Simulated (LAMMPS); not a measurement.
System: C, space group P6/mmm (No. 191).

Starting cell:
```xyz
2
Lattice="2.4562 0.0000 0.0000 -1.2281 2.1271 0.0000 0.0000 0.0000 8.5238" Properties=species:S:1:pos:R:3 pbc="T T T"
C     1.2281    0.7090    0.0000
C     0.0000    1.4181    0.0000
```

How it was computed, with LAMMPS 22 Jul 2025 update 4: interatomic potential or force field; energies at scaled volumes of the given cell, shape and fractions fixed unless a setting frees them, counted from the fit's minimum, third-order Birch-Murnaghan fit.

```tsv
setting	value
method	AIREBO-M
potentials	CH.airebo m
```

Predict the energy and pressure against volume. The volume takes the values 20.93, 21.38, 21.82, 22.27, 22.71, 23.16, 23.60 Å³/atom.

A third-order Birch–Murnaghan fit gives V0 = 21.29 Å³/atom, B0 = 116 GPa and B′ = 4.7. The energy is 2.23 meV/atom at volume 20.93 Å³/atom and 74.66 meV/atom at 23.60 Å³/atom; the lowest computed point is at volume 21.38 Å³/atom (0.13 meV/atom), and no other minimum shows. The pressure falls from 2.03 GPa at volume 20.93 Å³/atom to −9.38 GPa at 23.60 Å³/atom, and changes sign near 21.29 Å³/atom.

```csv
volume (Å³/atom),energy (meV/atom),pressure (GPa)
20.93,2.23,2.03
21.38,0.13,-0.47
21.82,4.60,-2.70
22.27,14.90,-4.68
22.71,30.39,-6.43
23.16,50.48,-7.99
23.60,74.66,-9.38
```

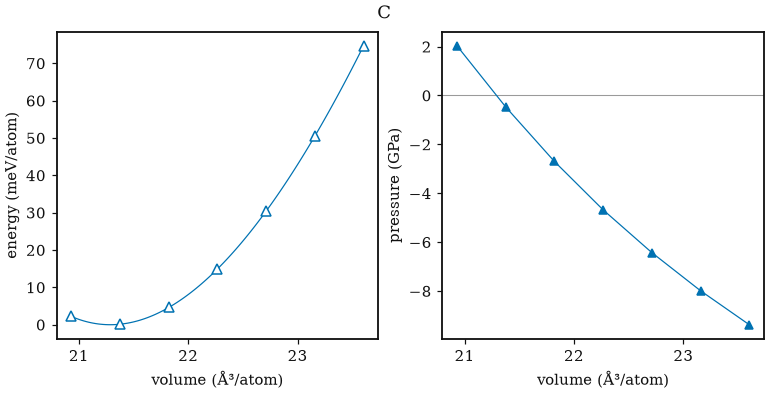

Note: shape and atomic fractions are frozen while scaling, which makes layered, chain and framework solids too stiff.

Cost: the LAMMPS run behind this took 0.13 s of wall time on one thread of Arm Neoverse V2. Launch command: `lmp -in in.lammps -log none -nocite`. The host was shared, so the time is rough.
